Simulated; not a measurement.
# C₂H₆FNSi: a spread of methods and bases, part 2 of 2

Gaussian basis; the settings change from run to run. Earlier steps stand in the parts before.

### Step 7. LC-wPBE/def2-TZVPP

Set apart from the defaults: multiplicity 3, atoms shaken by 0.15 Å, a grid of angular degree 23, finite nuclei, the search for lower states set to light.

in.yaml reads:

```yaml
crystal:
  periodic: [false, false, false]
  atoms:
    - {symbol: C, position_ang: [-1.602991, -0.021256, 1.168525]}
    - {symbol: C, position_ang: [-0.132922, 0.378959, 0.500573]}
    - {symbol: F, position_ang: [0.476144, 1.186443, 1.257073]}
    - {symbol: N, position_ang: [-0.174839, -0.616713, -0.634154]}
    - {symbol: Si, position_ang: [1.448215, -0.233755, -1.443124]}
    - {symbol: H, position_ang: [-2.016221, 0.588886, 1.562417]}
    - {symbol: H, position_ang: [-1.265537, -0.180533, 2.588160]}
    - {symbol: H, position_ang: [-1.994391, -0.685334, 1.048469]}
    - {symbol: H, position_ang: [2.314210, 1.057091, -1.425843]}
    - {symbol: H, position_ang: [0.545790, 0.302814, -3.217253]}
    - {symbol: H, position_ang: [2.373507, -1.522067, -1.471411]}
basis:
  gaussian: {orbitals: def2-TZVPP, final_grid: {core_spheres: 8, valence_spheres: 7, degree: 23}, nuclear_model: gaussian}
magnetization: {spin_polarized: true, initial_magnetization: 2}
hamiltonian: {xc: {name: LC-wPBE}}
scf: {lower_state_search: light}
output: {forces: true}
```

Command:

```sh
$ dft run in.yaml --threads 4 --pin off --events-out ev --progress --plain --max-ram 10444MiB
```

The log of the run, shortened:

```text
Functional definition: LC-wPBE
  name "LC-wPBE"
  cite "Vydrov & Scuseria, J. Chem. Phys. 125, 234109 (2006) doi:10.1063/1.2409292"
  cite "Heyd & Scuseria, J. Chem. Phys. 120, 7274 (2004) doi:10.1063/1.1668634"
  cite "Ernzerhof & Perdew, J. Chem. Phys. 109, 3313 (1998) doi:10.1063/1.476928"
  cite "Perdew, Burke & Ernzerhof, Phys. Rev. Lett. 77, 3865 (1996) doi:10.1103/PhysRevLett.77.3865"
  parent pbe
[...]
1313 factors; their error is unknown
418 factors; integrals over basis functions are off by at most 3.9e-5 eV
[...]
mean field -14237.80683299 eV, -523.2297503804 hartree, gradient 5.0e-5 eV, S^2 2.036736; 2 other end points of the search recorded, 0 dependent functions left out
[...]
reference -14237.80683300 eV, -523.2297503807 hartree; 25, 23 occupied and 225, 227 virtual orbitals, 1313 factors
Total energy: -14237.80683300 eV, -523.2297503807 hartree
[...]
Atom 1 at    -0.132922     0.378959     0.500573 Å, force   -11.454415    -3.310576     0.424288 eV/Å
Atom 2 at     0.476144     1.186443     1.257073 Å, force     3.810784     1.474343     0.917510 eV/Å
Atom 3 at    -0.174839    -0.616713    -0.634154 Å, force     5.749633     1.223220    -0.749991 eV/Å
Atom 4 at     1.448215    -0.233755    -1.443124 Å, force    -1.379341    -0.327096    -3.787528 eV/Å
Atom 5 at    -2.016221     0.588886     1.562417 Å, force    -9.997778    14.788437     6.894912 eV/Å
Atom 6 at    -1.265537    -0.180533     2.588160 Å, force    -0.239125    -0.439255    -3.597515 eV/Å
Atom 7 at    -1.994391    -0.685334     1.048469 Å, force   -13.412758   -23.632426    -5.734937 eV/Å
Atom 8 at     2.314210     1.057091    -1.425843 Å, force    -0.791683    -1.025483     0.855260 eV/Å
Atom 9 at     0.545790     0.302814    -3.217253 Å, force     1.490209    -1.115803     2.636489 eV/Å
Atom 10 at     2.373507    -1.522067    -1.471411 Å, force    -1.046388     1.360237    -0.065704 eV/Å
Dipole moment:     0.256102    -0.008765     0.145111 e Å
```

It took 4.7 s on 4 threads of Intel Xeon 6975P-C, shared host; peak memory 0.89 GiB.

Largest force 29.490 eV/Å, dipole 1.41 D, ⟨S²⟩ 2.037.

### Step 8. SVWN5/cc-pVDZ

Options: charge +1, multiplicity 2, a point charge of 1.00 e beside it, the search for lower states set to off.

in.yaml reads:

```yaml
crystal:
  periodic: [false, false, false]
  atoms:
    - {symbol: C, position_ang: [-1.416793, -0.103127, 1.448306]}
    - {symbol: C, position_ang: [-0.275188, 0.181196, 0.543197]}
    - {symbol: F, position_ang: [0.454776, 1.223450, 1.032894]}
    - {symbol: N, position_ang: [0.022640, -0.400635, -0.507477]}
    - {symbol: Si, position_ang: [1.323120, -0.147100, -1.626022]}
    - {symbol: H, position_ang: [-2.044211, 0.786463, 1.540579]}
    - {symbol: H, position_ang: [-1.044414, -0.341069, 2.447432]}
    - {symbol: H, position_ang: [-2.000802, -0.933187, 1.060234]}
    - {symbol: H, position_ang: [2.253102, 0.957682, -1.271294]}
    - {symbol: H, position_ang: [0.709237, 0.138218, -2.946311]}
    - {symbol: H, position_ang: [2.083932, -1.418690, -1.700939]}
basis:
  gaussian: {orbitals: cc-pVDZ, point_charges: [{charge: 1.00, position_ang: [5.495, 0.354, 0.286]}]}
total_charge: 1
magnetization: {spin_polarized: true, initial_magnetization: 1}
hamiltonian: {xc: {name: SVWN5}}
scf: {lower_state_search: off}
```

Same command.

The log of the run, shortened:

```text
Functional definition: SVWN5
  name "SVWN5"
  cite "Dirac, Proc. Camb. Phil. Soc. 26, 376 (1930) doi:10.1017/S0305004100016108"
  cite "Slater, Phys. Rev. 81, 385 (1951) doi:10.1103/PhysRev.81.385"
  cite "Vosko, Wilk & Nusair, Can. J. Phys. 58, 1200 (1980) doi:10.1139/p80-159"
[...]
1280 factors; their error is unknown
[...]
mean field -14162.83378945 eV, -520.4745418488 hartree, gradient 6.5e-6 eV, S^2 0.753752; 0 other end points of the search recorded, 0 dependent functions left out
reference -14162.83382412 eV, -520.4745431229 hartree; 24, 23 occupied and 80, 81 virtual orbitals, 1280 factors
Total energy: -14162.83382412 eV, -520.4745431229 hartree
Checks for a lower state left out: stability, starts, cluster_reference, orbital_swaps, neighbouring_geometries, increment
```

Run time: 0.4 s. Hardware: 4 threads of Intel Xeon 6975P-C, shared host.

⟨S²⟩ 0.754.

### Step 9. HSE06/def2-mTZVPP

Options: density fitting with cc-pVTZ-jkfit.

Changes to in.yaml since step 8:

```diff
@@ -15,6 +15,3 @@
 basis:
-  gaussian: {orbitals: cc-pVDZ, point_charges: [{charge: 1.00, position_ang: [5.495, 0.354, 0.286]}]}
-total_charge: 1
-magnetization: {spin_polarized: true, initial_magnetization: 1}
-hamiltonian: {xc: {name: SVWN5}}
-scf: {lower_state_search: off}
+  gaussian: {orbitals: def2-mTZVPP, fitting: {mean_field: cc-pVTZ-jkfit}}
+hamiltonian: {xc: {name: HSE06}}
```

Launched as before.

The log of the run, shortened:

```text
Functional definition: HSE06
  name "HSE06"
  cite "Heyd, Scuseria & Ernzerhof, J. Chem. Phys. 118, 8207 (2003) doi:10.1063/1.1564060"
  cite "Krukau, Vydrov, Izmaylov & Scuseria, J. Chem. Phys. 125, 224106 (2006) doi:10.1063/1.2404663"
  cite "Heyd & Scuseria, J. Chem. Phys. 120, 7274 (2004) doi:10.1063/1.1668634"
  cite "Ernzerhof & Perdew, J. Chem. Phys. 109, 3313 (1998) doi:10.1063/1.476928"
  cite "Perdew, Burke & Ernzerhof, Phys. Rev. Lett. 77, 3865 (1996) doi:10.1103/PhysRevLett.77.3865"
  parent pbe
[...]
  # The whole range is PBE's own exchange, as in plane waves. The composition of these papers is wPBEh.
[...]
617 factors; integrals over basis functions are off by at most 2.5e-1 eV
617 factors; integrals over basis functions are off by at most 1.8e-7 eV
[...]
mean field -14248.24890844 eV, -523.6134895752 hartree, gradient 6.1e-5 eV, S^2 0.000000; 0 other end points of the search recorded, 0 dependent functions left out
reference -14248.24895063 eV, -523.6134911258 hartree; 24, 24 occupied and 119, 119 virtual orbitals, 617 factors
Total energy: -14248.24895063 eV, -523.6134911258 hartree
```

Run time: 0.75 s. Hardware: 4 threads of Intel Xeon 6975P-C, shared host; peak memory 0.33 GiB.

### Step 10. PBE-QIDH/def2-TZVPP

Set apart from the defaults: atoms shaken by 0.15 Å.

in.yaml reads:

```yaml
crystal:
  periodic: [false, false, false]
  atoms:
    - {symbol: C, position_ang: [-1.541878, -0.285788, 1.438403]}
    - {symbol: C, position_ang: [-0.188538, 0.247427, 0.484840]}
    - {symbol: F, position_ang: [0.364134, 1.028426, 0.911001]}
    - {symbol: N, position_ang: [-0.146239, -0.343471, -0.261389]}
    - {symbol: Si, position_ang: [1.222372, 0.006078, -1.750690]}
    - {symbol: H, position_ang: [-2.174301, 0.767469, 1.496210]}
    - {symbol: H, position_ang: [-1.470495, -0.175188, 2.650420]}
    - {symbol: H, position_ang: [-1.974449, -1.190896, 1.433724]}
    - {symbol: H, position_ang: [2.252460, 0.891732, -1.076722]}
    - {symbol: H, position_ang: [0.884982, 0.218429, -3.037843]}
    - {symbol: H, position_ang: [2.077575, -1.339004, -1.822024]}
basis:
  gaussian: {orbitals: def2-TZVPP}
hamiltonian: {xc: {name: PBE-QIDH}}
output: {forces: true}
```

Launched as before.

The log of the run, shortened:

```text
Functional definition: PBE-QIDH
  name "PBE-QIDH"
  cite "Brémond, Sancho-García, Pérez-Jiménez & Adamo, J. Chem. Phys. 141, 031101 (2014) doi:10.1063/1.4890314"
  cite "Perdew, Burke & Ernzerhof, Phys. Rev. Lett. 77, 3865 (1996) doi:10.1103/PhysRevLett.77.3865"
[...]
1484 factors; integrals over basis functions are off by at most 1.2e-3 eV
[...]
mean field -14223.48460900 eV, -522.7034183564 hartree, gradient 4.4e-6 eV, S^2 0.000000; 0 other end points of the search recorded, 0 dependent functions left out
9 core orbitals not correlated: weight in the atoms' cores, before any rotation towards them, 1.000 or more for the frozen orbitals, at most 0.000 for the correlated occupied ones
reference -14223.48462334 eV, -522.7034188837 hartree; 15, 15 occupied and 226, 226 virtual orbitals, 1484 factors
second order -27.14868662 eV of doubles, -0.00000000 eV of singles
[...]
Atom 1 at    -0.188538     0.247427     0.484840 Å, force   -19.964163    10.254427    35.570380 eV/Å
Atom 2 at     0.364134     1.028426     0.911001 Å, force    15.218573    23.772569    13.210752 eV/Å
Atom 3 at    -0.146239    -0.343471    -0.261389 Å, force     5.261212   -35.592580   -51.885806 eV/Å
Atom 4 at     1.222372     0.006078    -1.750690 Å, force     1.718753    -3.195435     5.845277 eV/Å
Atom 5 at    -2.174301     0.767469     1.496210 Å, force     0.457041    -3.128386    -1.101236 eV/Å
Atom 6 at    -1.470495    -0.175188     2.650420 Å, force     0.939134    -0.371307    -2.313268 eV/Å
Atom 7 at    -1.974449    -1.190896     1.433724 Å, force    -1.712116    -2.933952    -1.628983 eV/Å
Atom 8 at     2.252460     0.891732    -1.076722 Å, force    -0.642028     0.142263    -0.729279 eV/Å
Atom 9 at     0.884982     0.218429    -3.037843 Å, force    -1.393031     1.001718    -2.662470 eV/Å
Atom 10 at     2.077575    -1.339004    -1.822024 Å, force    -1.180031     1.270825     0.106907 eV/Å
Dipole moment:     0.197119     0.306771    -0.265409 e Å
```

Wall time 7 s (4 threads of Intel Xeon 6975P-C, shared host); peak memory 0.82 GiB.

Largest force 63.140 eV/Å, dipole 2.17 D.

### Step 11. All runs side by side

```
              level  charge  multiplicity               geometry  functions  energy (eV)    time
     PBE/cc-pVTZ-DK       1             2                 shaken        238   -14255.544   3.5 s
   B2PLYP/6-31++G**       0             1                 shaken        135   -14221.562   1.4 s
 wPBEh/ANO-RCC-VTZP       1             2                relaxed        238   -14261.155    47 s
    B2PLYP/def2-SVP       0             1                relaxed        104   -14239.679   1.8 s
LC-wPBE/def2-mTZVPP       1             2                relaxed        143   -14242.533     2 s
 LC-wPBE/def2-TZVPP       0             3                 shaken        250   -14237.807   4.7 s
      SVWN5/cc-pVDZ       1             2  relaxed, point charge        104   -14162.834   0.4 s
  HSE06/def2-mTZVPP       0             1                relaxed        143   -14248.249  0.75 s
PBE-QIDH/def2-TZVPP       0             1                 shaken        250   -14232.534     7 s
```

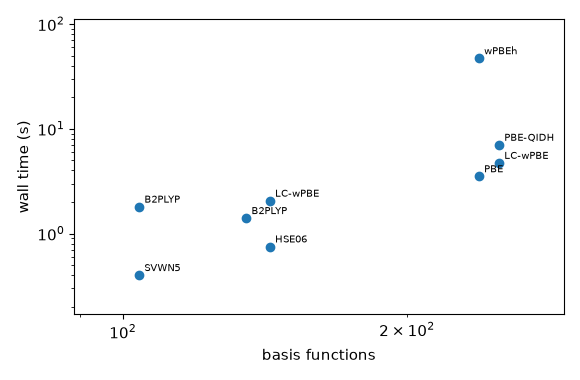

Wall time against the number of basis functions (shared host).

### Step 12. What came out

What follows sums up all 2 parts.

```
                                         quantity                     value
                                             runs                         9
                                         quickest      SVWN5/cc-pVDZ, 0.4 s
                                          slowest  wPBEh/ANO-RCC-VTZP, 47 s
spread of total energies, same state and geometry                    8.6 eV
```

In words: Run time spans a factor of 118, from SVWN5/cc-pVDZ to wPBEh/ANO-RCC-VTZP. The jobs differ in tasks and options as well as level. Total energies at one charge and spin differ by 9 eV between levels, so only differences within one level mean anything. At the PBE0-D4/def2-TZVP geometry and in the same state, the sound runs without point charges leave forces up to 0.61 eV/Å (B2PLYP/def2-SVP), against 63.1 eV/Å where the atoms were moved.
